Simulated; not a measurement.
# CuCl: Seebeck coefficient, conductivity and power factor with holes

CuCl in the cubic space group F4̄3m, a = 5.202 Å, at 300 K. Bands from the unnamed code (LDA, 22 × 22 × 22 k-points) were interpolated to a fine mesh. The curves assume rigid bands and one relaxation time τ for all carriers.

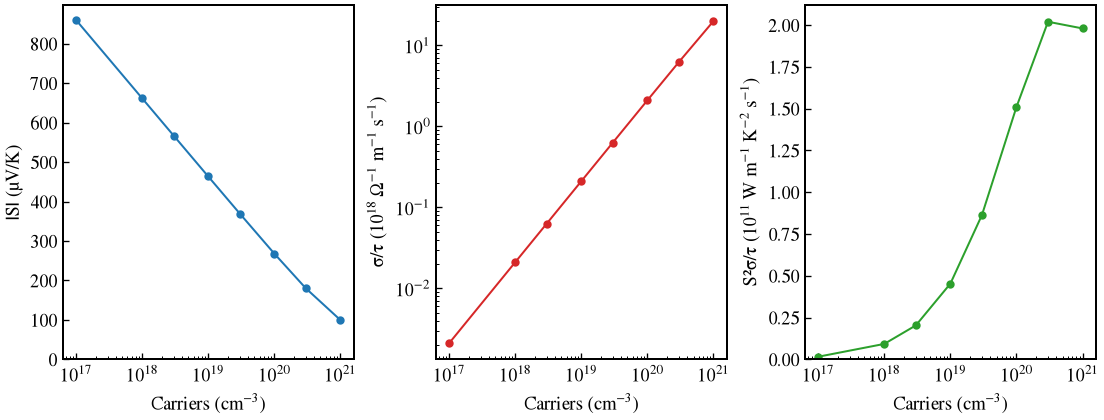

|S| falls with doping while the conductivity rises, so their combination S²σ has a best doping. Of the dopings shown, 3 × 10²⁰ cm⁻³ gives the largest S²σ/τ, 2.02 × 10¹¹ W m⁻¹ K⁻² s⁻¹, with |S| = 180 µV/K. To turn this into a power factor one needs τ, which these bands don't give: with τ = 10 fs it would be 20 µW cm⁻¹ K⁻². Whether the crystal can be doped that far is another question.

Unless a measurement is named, the values are calculated.

Wall times in the study that this comes from, which may hold more runs than are used here (unnamed code, LDA, CuCl, 2 atoms, cutoff 420 eV), all on 4 threads of Arm Neoverse V2, shared host:

| run | k-mesh | dense mesh | wall time |
| --- | --- | --- | --- |
| SCF | 6×6×6 | – | 0.39 s |
| SCF | 8×8×8 | – | 0.62 s |
| SCF, dense-mesh levels and bands, from a saved state | 8×8×8 | 22×22×22 | 3.9 s |
| SCF and states at listed k-points, from a saved state | 8×8×8 | – | 1.6 s |
